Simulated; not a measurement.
Single-point calculation of HfSeS$_{4}$

System: HfSeS$_{4}$ (F-43m, 6 atoms in the cell).
Method: DFT, PBE, plane waves, PAW, spin-polarised (unnamed code).

The structure was made by a generator, so it may or may not be a known phase. Figures and captions count atoms from 1; the log counts them from 0 in places.

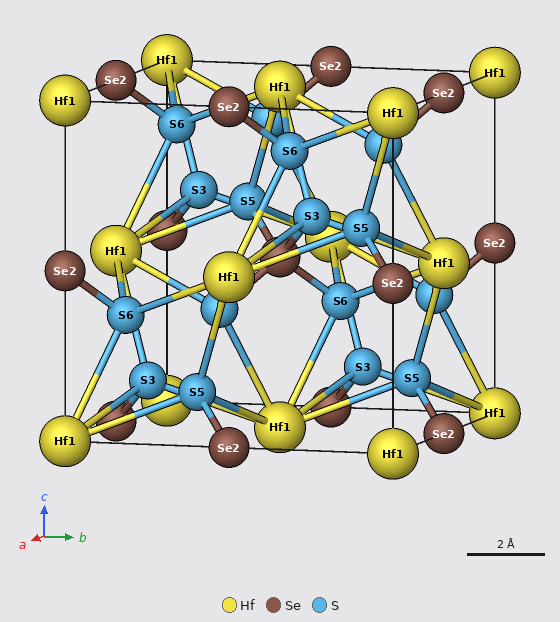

Figure 1. The structure as given in the input (ball-and-stick view of the cell 4 times as large as that of the calculation, set on its symmetry axes, seen slightly off an axis; atoms are numbered from 1 in the order of the input).

## Input
```yaml
crystal:
  lattice:
    - [0.0, 4.4690022848, 4.4690022848]
    - [4.4690022848, 0.0, 4.4690022848]
    - [4.4690022848, 4.4690022848, 0.0]
  atoms:
    - { symbol: Hf, position: [0.0, 0.0, 0.0] }
    - { symbol: Se, position: [0.5, 0.5, 0.5] }
    - { symbol: S, position: [0.3590990586, 0.3590990586, 0.9227028242] }
    - { symbol: S, position: [0.3590990586, 0.9227028242, 0.3590990586] }
    - { symbol: S, position: [0.9227028242, 0.3590990586, 0.3590990586] }
    - { symbol: S, position: [0.3590990586, 0.3590990586, 0.3590990586] }
basis:
  ecutwfc: "550 eV"
kpoints:
  mp_grid: { grid: [8, 8, 8] }
hamiltonian:
  xc: pbe
  pseudopotentials: { kind: paw, source: jth }
scf:
  occupations: { method: gaussian, width: 0.1 }
output:
  forces: true
  eigenvalues: true
  stress: true
magnetization:
  spin_polarized: true
```

Run on 1 thread of Intel Xeon @ 2.90GHz (Ice Lake), 192 GiB of memory available, shared host.

Command:
```bash
dft run input.yaml --threads 1 --pin off --max-ram 2560MiB --backend cpu --events-out ev --progress --plain --runs-dir out
```

## What the program printed
```
Warning: basis.ecutwfc = 550 eV is below the records' recommended 1230 eV, and the density's cutoff is lower with it unless basis.ecutrho_ratio is high enough to keep the records' density cutoff: compare with a run at a higher cutoff
Warning: [file] the checks of this Hf dataset prove no rule for summing its radial tables, as where they were carried onto another mesh than they were made on, and Gregory's rule is taken, under which a leading mesh point left out moves its sums only by what lay on the interval it spanned. That does not make them correct, and they differ from Quantum ESPRESSO's on this file; a re-export a fraction of a mesh step off can move them. hamiltonian.pseudopotentials.radial_quadrature: simpson_from_first_knot sums it by `pw.x`'s rule; on a PAW file no value gives `pw.x`'s numbers. What more to know: hamiltonian.pseudopotentials.radial_quadrature, in the input reference
Warning: [file] the checks of this Se dataset prove no rule for summing its radial tables, as where they were carried onto another mesh than they were made on, and Gregory's rule is taken, under which a leading mesh point left out moves its sums only by what lay on the interval it spanned. That does not make them correct, and they differ from Quantum ESPRESSO's on this file; a re-export a fraction of a mesh step off can move them. hamiltonian.pseudopotentials.radial_quadrature: simpson_from_first_knot sums it by `pw.x`'s rule; on a PAW file no value gives `pw.x`'s numbers. What more to know: hamiltonian.pseudopotentials.radial_quadrature, in the input reference
Warning: [file] the checks of this S dataset prove no rule for summing its radial tables, as where they were carried onto another mesh than they were made on, and Gregory's rule is taken, under which a leading mesh point left out moves its sums only by what lay on the interval it spanned. That does not make them correct, and they differ from Quantum ESPRESSO's on this file; a re-export a fraction of a mesh step off can move them. hamiltonian.pseudopotentials.radial_quadrature: simpson_from_first_knot sums it by `pw.x`'s rule; on a PAW file no value gives `pw.x`'s numbers. What more to know: hamiltonian.pseudopotentials.radial_quadrature, in the input reference
band count auto-derived: 28 (N_el = 42.0; filled up to band 21; 27 by the electrons, moments and atoms)
Engine: dft, x86_64-unknown-linux-gnu
Pseudopotentials: kind: paw
Pseudopotential: Hf, paw, valence charge 12, recommended cutoff 1230 eV (normal), Hf.paw
Pseudopotential: Se, paw, valence charge 6, recommended cutoff 270 eV (normal), Se.paw
Pseudopotential: S, paw, valence charge 6, recommended cutoff 780 eV (normal), S.paw
Functional definition: PBE
  parameter kappa = 0.804
  parameter beta = 0.06672455060314922
  exchange = pbe_x(kappa = kappa, mu = beta*pi^2/3)
  correlation = pbe_c(beta = beta)
Crystal: 6 atoms, lattice volume = 178.510 Å³
Basis set: ecut = 550 eV, 5209 PW (Γ), exchange–correlation on 120×120×120 points (8 copies of the dense FFT grid, shifted against one another)
Bands: 28, of which v1, the nominal top of the filled ones, is band 21 counted from 1 (20 counted from 0)
Symmetry: 24 space group operations
Space group: F-43m (ITA 216), of the structure as read, at distance tolerance 5.6e-5 Å
k-points: 29 of 512 (time reversal used)
Non-local potential: Hf, projectors of the file, l = 0: 2, l = 1: 2, l = 2: 2
Non-local potential: Se, projectors of the file, l = 0: 2, l = 1: 2
Non-local potential: S, projectors of the file, l = 0: 2, l = 1: 2
PAW form: soft (Blöchl's): semilocal exchange-correlation on the pseudo side does not see the compensation charge
PAW one-centre angular grid: Hf, 590 points (default); XC on 96 Gauss nodes
PAW one-centre angular grid: Se, 110 points (default); XC on 96 Gauss nodes
PAW one-centre angular grid: S, 110 points (default); XC on 64 Gauss nodes
Initial density: superposition of atomic densities (chi_scale 0.1, normalization cell, long waves kept (reshape's long-wave potential 0.01 eV rms))
Initial wavefunctions: pseudopotential atomic-orbital guess
Functional: x = pbe(κ = 0.804, μ = 0.2195149727645171), c = pbe(β = 0.06672455060314922)
SCF iter   1: F=—  HF=-15652.508698 eV  |F-HF|=—  |Δ(HF+E_count)|=         —  Δρ=4.57e-2 (↑4.57e-2 ↓4.57e-2)  dr2=5.71e1  dr2_m=0.00e0  M=0.000 μB ∫|m|=0.000 μB  β_m=0.30  ethr=3.10e-3  ⟨swp⟩=9.5  Hψ=5766  notcnv=0
preconditioner: auto → Kerker (q_TF=auto, 2.144 Å⁻¹)  [metal: Δε(μ)=0.012 eV  Ē_g=6.346 eV  σ=0.100 eV  W_gap=0.07  n_scr=26 (ndim 8)  ℏωp=16.2 eV  f_vac=0.095  D(μ)=11.79/eV (n_scr^D=136)]
spin=Collinear: Kerker preconditioning applied to the charge; magnetization (m = ρ↑ − ρ↓) channel mixes plain (no charge-response kernel on spin).
SCF iter   2: F=—  HF=-15650.752662 eV  |F-HF|=—  |Δ(HF+E_count)|=    1.76e0  Δρ=2.38e-2 (↑2.38e-2 ↓2.38e-2)  dr2=5.84e0  dr2_m=0.00e0  M=0.000 μB ∫|m|=0.000 μB  β_m=0.27  ethr=3.10e-3  ⟨swp⟩=4.6  Hψ=2161  notcnv=0  defer=14
SCF iter   3: F=—  HF=-15649.955190 eV  |F-HF|=—  |Δ(HF+E_count)|=   7.97e-1  Δρ=1.74e-2 (↑1.74e-2 ↓1.74e-2)  dr2=2.69e0  dr2_m=0.00e0  M=0.000 μB ∫|m|=0.000 μB  β_m=0.37  ethr=3.10e-3  ⟨swp⟩=3.0  Hψ=1277  notcnv=0  defer=24
SCF iter   4: F=—  HF=-15649.517545 eV  |F-HF|=—  |Δ(HF+E_count)|=   4.38e-1  Δρ=9.87e-3 (↑9.87e-3 ↓9.87e-3)  dr2=2.35e0  dr2_m=0.00e0  M=0.000 μB ∫|m|=0.000 μB  β_m=0.59  ethr=3.10e-3  ⟨swp⟩=3.8  Hψ=1676  notcnv=0  defer=28
SCF iter   5: F=—  HF=-15642.561120 eV  |F-HF|=—  |Δ(HF+E_count)|=    6.96e0  Δρ=7.85e-2 (↑7.85e-2 ↓4.36e-2)  dr2=3.79e1  dr2_m=4.42e0  M=9.683 μB ∫|m|=9.747 μB  ethr=3.10e-3  ⟨swp⟩=2.1  Hψ=958  notcnv=0  defer=14
Mixer restart at iter 5: flushing history
SCF iter   6: F=—  HF=-15647.861194 eV  |F-HF|=—  |Δ(HF+E_count)|=         —  Δρ=3.78e-2 (↑3.78e-2 ↓3.26e-2)  dr2=2.62e1  dr2_m=4.57e-1  M=6.205 μB ∫|m|=6.239 μB  β_m=0.59  ethr=3.10e-3  ⟨swp⟩=4.8  Hψ=5849  notcnv=0  defer=155
SCF iter   7: F=—  HF=-15649.642195 eV  |F-HF|=—  |Δ(HF+E_count)|=    1.78e0  Δρ=5.89e-2 (↑5.89e-2 ↓3.79e-2)  dr2=1.61e1  dr2_m=2.96e0  M=0.919 μB ∫|m|=1.076 μB  β_m=0.48  ethr=3.10e-3  ⟨swp⟩=5.5  Hψ=4318  notcnv=0  defer=99
SCF iter   8: F=—  HF=-15649.810391 eV  |F-HF|=—  |Δ(HF+E_count)|=   1.68e-1  Δρ=4.34e-2 (↑4.34e-2 ↓2.48e-2)  dr2=9.78e0  dr2_m=1.45e0  M=0.859 μB ∫|m|=0.984 μB  β_m=0.50  ethr=3.10e-3  ⟨swp⟩=4.9  Hψ=4177  notcnv=0  defer=126
SCF iter   9: F=—  HF=-15649.089852 eV  |F-HF|=—  |Δ(HF+E_count)|=   7.21e-1  Δρ=1.86e-2 (↑1.86e-2 ↓1.47e-2)  dr2=1.01e0  dr2_m=3.89e-1  M=1.268 μB ∫|m|=1.563 μB  β_m=0.81  ethr=3.10e-3  ⟨swp⟩=4.3  Hψ=4385  notcnv=0  defer=43
SCF iter  10: F=—  HF=-15649.902140 eV  |F-HF|=—  |Δ(HF+E_count)|=   8.12e-1  Δρ=2.95e-2 (↑2.95e-2 ↓1.13e-2)  dr2=9.93e0  dr2_m=2.08e-1  M=1.843 μB ∫|m|=2.956 μB  β_m=0.68  ethr=2.42e-3  ⟨swp⟩=3.9  Hψ=3763  notcnv=0  defer=41  recentre
SCF iter  11: F=—  HF=-15649.329997 eV  |F-HF|=—  |Δ(HF+E_count)|=   5.72e-1  Δρ=3.09e-3 (↑3.09e-3 ↓2.74e-3)  dr2=7.97e-3  dr2_m=1.27e-2  M=0.838 μB ∫|m|=1.657 μB  β_m=0.67  ethr=2.42e-3  ⟨swp⟩=3.1  Hψ=2579  notcnv=0  defer=34
SCF iter  12: F=—  HF=-15649.343310 eV  |F-HF|=—  |Δ(HF+E_count)|=   1.33e-2  Δρ=6.32e-4 (↑6.32e-4 ↓5.89e-4)  dr2=1.27e-3  dr2_m=4.26e-4  M=0.934 μB ∫|m|=1.687 μB  β_m=0.83  ethr=1.90e-5  ⟨swp⟩=2.6  Hψ=3255  notcnv=0  defer=32
SCF iter  13: F=—  HF=-15649.347013 eV  |F-HF|=—  |Δ(HF+E_count)|=   3.70e-3  Δρ=6.32e-4 (↑6.32e-4 ↓5.57e-4)  dr2=6.38e-3  dr2_m=2.01e-4  M=0.888 μB ∫|m|=1.622 μB  β_m=0.81  ethr=3.01e-6  ⟨swp⟩=2.9  Hψ=3247  notcnv=0  defer=32  recentre
SCF iter  14: F=—  HF=-15649.347099 eV  |F-HF|=—  |Δ(HF+E_count)|=   8.57e-5  Δρ=3.38e-4 (↑3.37e-4 ↓3.38e-4)  dr2=2.05e-3  dr2_m=6.48e-5  M=0.876 μB ∫|m|=1.570 μB  β_m=0.90  ethr=3.01e-6  ⟨swp⟩=2.0  Hψ=1831  notcnv=0  defer=32
SCF iter  15: F=—  HF=-15649.347124 eV  |F-HF|=—  |Δ(HF+E_count)|=   2.54e-5  Δρ=5.10e-5 (↑3.44e-5 ↓5.10e-5)  dr2=1.95e-5  dr2_m=1.66e-6  M=0.865 μB ∫|m|=1.510 μB  β_m=0.95  ethr=3.01e-6  ⟨swp⟩=2.2  Hψ=1968  notcnv=0  defer=31
SCF iter  16: F=—  HF=-15649.347043 eV  |F-HF|=—  |Δ(HF+E_count)|=   8.13e-5  Δρ=2.29e-5 (↑2.29e-5 ↓1.37e-5)  dr2=5.01e-6  dr2_m=2.07e-7  M=0.864 μB ∫|m|=1.503 μB  β_m=0.98  ethr=4.63e-8  ⟨swp⟩=3.3  Hψ=3639  notcnv=0  defer=31
SCF iter  17: F=—  HF=-15649.347043 eV  |F-HF|=—  |Δ(HF+E_count)|=   3.44e-7  Δρ=5.52e-6 (↑3.36e-6 ↓5.52e-6)  dr2=6.43e-8  dr2_m=2.18e-8  M=0.863 μB ∫|m|=1.502 μB  β_m=0.97  ethr=2.38e-10  ⟨swp⟩=13.2  Hψ=13609  notcnv=0
SCF iter  18: F=—  HF=-15649.347044 eV  |F-HF|=—  |Δ(HF+E_count)|=   1.89e-7  Δρ=2.01e-6 (↑2.01e-6 ↓1.09e-6)  dr2=8.83e-9  dr2_m=2.83e-9  M=0.863 μB ∫|m|=1.500 μB  β_m=0.98  ethr=1.53e-10  ⟨swp⟩=6.6  Hψ=7439  notcnv=0
SCF iter  19: F=-15649.347044 eV  HF=-15649.347044 eV  |F-HF|=2.11e-10  |Δ(HF+E_count)|=   1.76e-8  Δρ=6.04e-7 (↑6.04e-7 ↓2.93e-7)  dr2=1.17e-9  dr2_m=2.38e-10  M=0.863 μB ∫|m|=1.500 μB  ethr=2.10e-11  ⟨swp⟩=5.3  Hψ=5581  notcnv=0
SCF 1 converged in 19 iterations: F = -15649.347044 eV  dr2 = 1.17e-9
  greatest PAW one-centre occupation: 0.997 electrons in one spin orbital (limit 2), on the Hf atom at site 0 (counted from 0), in its partial waves of l = 0
```

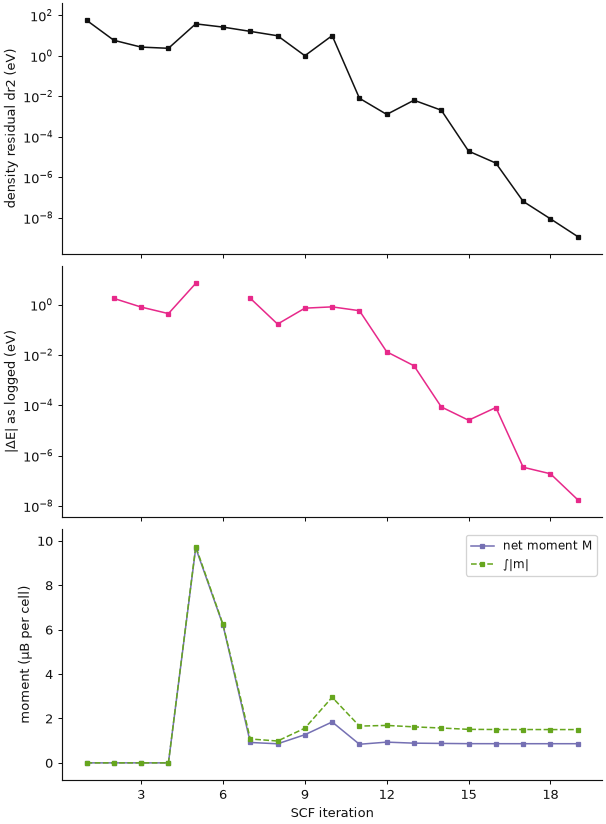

Figure 2. Convergence of the self-consistent field: density residual dr2, size of the energy change and magnetic moment against the SCF iteration. The residual falls unevenly and jumps up by a factor of two or more 3 times on the way down. The net moment goes from 0.0 to 0.9 μB per cell, with excursions between 0.0 and 9.7 on the way.

```
SCF converged after 19 iterations
Magnetization: 0.8631 μB (21.4315 up, 20.5685 down)
Absolute magnetization: 1.4938 μB (∫|ρ↑−ρ↓|, with the PAW one-centre terms)
Spin contamination: 0.1317 ħ² per cell (⟨S²⟩ above its minimum at these occupations)
Per-site moments (μB) at R_I (Å): [(0.9012241378280549, 1.5141481299095858), (0.0004890979313597674, 0.89978561834395), (-0.04922231974375374, 0.8997856183439505), (-0.04922231974375376, 0.8997856183439505), (-0.04922231974375373, 0.8997856183439505), (-0.0492223197437536, 0.89978561834395)]
Free energy (F): -15649.347044 eV
Harris-Foulkes:  -15649.347044 eV  (|F-HF|=2.11e-10)
Internal energy: -15649.317591 eV  (E = F + TS)
E sigma→0 (E₀):  -15649.332317 eV
Entropy (-TS):   -0.029453 eV (-4.909 meV/atom)
Fermi energy:    4.630066 eV
--- Per-component energies (eV) ---
  E_band       = -342.755422
  E_kinetic    = 710.082723
  E_local      = -1174.253947  (includes V_loc(G=0)·N_el)
  E_nonlocal   = -419.398594
  E_hartree    = 612.451338
  E_xc         = -813.160991
  E_vxc        = -608.220675  (∫ρ·V_xc dr)
  E_paw        = -12704.412587  (= ΣΔE_a)
  E_vpaw       = -75.868772  (= ΣTr[D̂ρ^β])
  E_aug_tail   = 0.000310  (compensation charges beyond the density's cutoff)
  E_ewald      = -1860.625843
  E_smearing   = -0.029453  (= −TS)
  E_closure    = 0.000000  (closes the sum)
  Σ components = -15649.347044   (vs F -15649.347044, Δ=0.00e0)
--- Forces (eV/Å), atoms counted from 1 ---
  atom   1  Hf    -0.00000000     0.00000000     0.00000000
  atom   2  Se    -0.00000000    -0.00000000     0.00000000
  atom   3  S     -0.02605904    -0.02605904     0.02605904
  atom   4  S     -0.02605904     0.02605904    -0.02605904
  atom   5  S      0.02605904    -0.02605904    -0.02605904
  atom   6  S      0.02605904     0.02605904     0.02605904
  max |Σ_I F_I| component: 6.80e-16 eV/Å
--- Stress (GPa, compression-positive) ---
        0.051729      -0.000000      -0.000000
        0.000000       0.051729       0.000000
       -0.000000       0.000000       0.051729
  P = ⅓ Tr σ = 0.0517 GPa (0.517 kbar)
--- Band table (eV; the first three rows and the last of 58) ---
  k-point 0 ↑: bands = ["-60.6315", "-29.0819", "-29.0819", "-29.0819", "-12.6963", "-7.9766", "-7.9766", "-7.9766", "-7.5980", "-1.4764", "-1.4764", "-1.4764", "1.3219", "1.3219", "2.2844", "3.1427", "3.1427", "3.1427", "3.8006", "4.6366", "4.6366", "4.6366", "4.9229", "4.9229", "4.9229", "5.2659", "5.2659", "6.6089"]
  k-point 1 ↑: bands = ["-60.6315", "-29.0819", "-29.0819", "-29.0819", "-12.6792", "-8.4145", "-7.9806", "-7.9806", "-7.0914", "-1.5615", "-1.4264", "-1.4264", "1.3491", "1.3491", "2.2360", "2.6606", "3.0486", "3.0486", "4.3023", "4.3470", "4.3470", "4.6392", "4.9567", "4.9567", "4.9680", "5.2946", "5.2946", "6.7122"]
  k-point 2 ↑: bands = ["-60.6315", "-29.0819", "-29.0819", "-29.0819", "-12.6359", "-8.8821", "-7.9900", "-7.9900", "-6.4380", "-1.7721", "-1.2985", "-1.2985", "1.4369", "1.4369", "1.4688", "2.7562", "2.7562", "3.0190", "3.9351", "3.9351", "4.4910", "4.6454", "4.9687", "4.9687", "5.1195", "5.3040", "5.3040", "7.0280"]
  k-point 28 ↓: bands = ["-60.3224", "-28.6384", "-28.6384", "-28.6384", "-12.5470", "-9.5748", "-8.1080", "-8.1042", "-5.0382", "-2.9700", "-0.7197", "-0.7094", "0.6967", "1.1128", "1.5483", "1.8479", "2.5620", "3.1689", "3.3416", "3.3528", "5.2583", "5.3791", "5.4958", "5.6008", "5.6037", "5.8796", "6.5185", "6.7296"]
```

## Results in brief

```json
{"quantity": "outcome", "value": "converged"}
{"quantity": "space group (tolerance 0.01 Å)", "value": "F-43m (216)"}
{"quantity": "electrons treated", "value": "42"}
{"quantity": "free energy", "value": "−15649.3470 eV"}
{"quantity": "Fermi energy", "value": "4.630 eV"}
{"quantity": "gap on the k-point mesh", "value": "none (metallic)"}
{"quantity": "net moment of the cell", "value": "0.86 μB"}
{"quantity": "integrated absolute moment", "value": "1.49 μB"}
{"quantity": "pressure", "value": "0.05 GPa"}
{"quantity": "largest force (length of the vector)", "value": "0.045 eV/Å"}
{"quantity": "wall time", "value": "50 s"}
{"quantity": "peak memory", "value": "0.81 GiB"}
```

## Remarks

Settings chosen away from the usual ones: hamiltonian.pseudopotentials set to {"kind": "paw", "source": "jth"}; basis.ecutwfc set to 550 eV (from 420); magnetization set to {"spin_polarized": true}. These settings are looser than, or depart from, a standard set-up, so the numbers are not reference values for this system. Notes on the run: the cutoff is below the recommended one; spin is on but no starting moments are given. Spin–orbit coupling is left out, which matters for Hf.
